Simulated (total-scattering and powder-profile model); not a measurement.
# Reading crystallite size from peak widths: Li₂MgGeO₄

Li₂MgGeO₄, orthorhombic, space group Pmn2₁ (No. 31); a = 6.286 Å, b = 5.465 Å and c = 4.979 Å (computed by DFT). The lines were simulated for Cu Kα₁ and Kα₂ radiation with everything equal but the crystallites: large ones, ones of 20 nm and 8 nm, and ones with a microstrain of 0.4 %. The left panel shows the shape that the simulation gives one line, without its neighbours; the right one shows the widths of all lines. All widths are those of the Kα₁ line alone; the Kα₂ line beside it widens the peak that is measured.

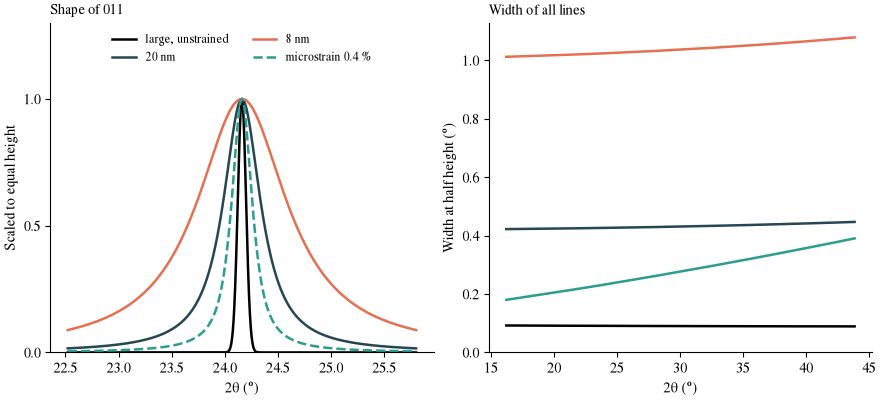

(011) at 24.2° is 0.091° wide for large, unstrained crystallites, which is the instrument's share, and 1.024° for crystallites of 8 nm. Scherrer's formula D = 0.9λ/(β cos θ), with the difference of 0.933° as β, gives 8.7 nm against the 8 nm put in; the two widths don't simply add, since the instrument's part is Gaussian and that of the size Lorentzian. Microstrain, a spread of the lattice constants, broadens lines by 4ε tan θ and so acts most at high angles (0.180° to 0.391° wide over this range at 0.4 %), while the size broadens them by 1/cos θ, nearly evenly at low angles. That difference tells the two apart.
